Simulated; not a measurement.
# How the atoms sit in Bi₂Pd

Urvantsevite (Bi₂Pd), tetragonal, space group I4/mmm (No. 139), a = 3.349 Å and c = 13.023 Å. This is the relaxed structure, by PBEsol.

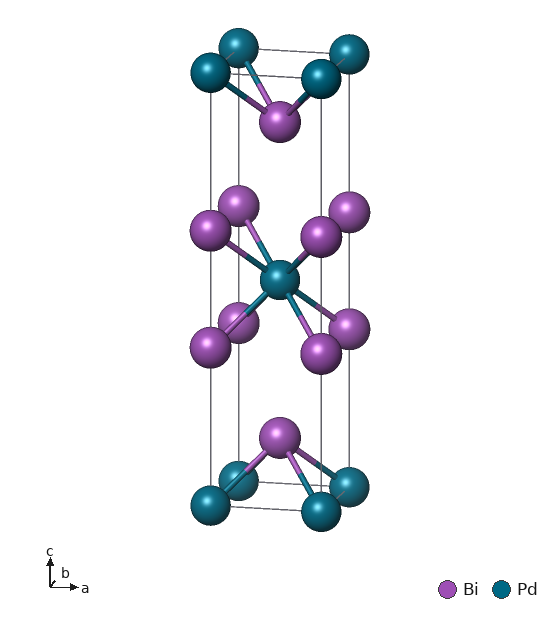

The picture shows more atoms than one cell owns: a corner is shared by eight cells, an edge by four and a face by two. That gives:

| element | place | drawn | share of each | atoms |
| --- | --- | --- | --- | --- |
| Bi | on an edge | 8 | 1/4 | 2 |
| Bi | inside | 2 | 1 | 2 |
| Pd | at a corner | 8 | 1/8 | 1 |
| Pd | inside | 1 | 1 | 1 |

So the cell holds 4 Bi and 2 Pd, which is two formula units of Bi₂Pd.

Its volume is 146.03 Å³ and the atoms in it weigh 1048.76 u, so the density is 1048.76 × 1.6605 / 146.03 = 11.93 g/cm³.

The run (cell relaxation, PBEsol, Bi2Pd, 3 atoms, k-mesh 8×8×8, cutoff 420 eV) took 15 s on 4 threads of Arm Neoverse V1, shared host.
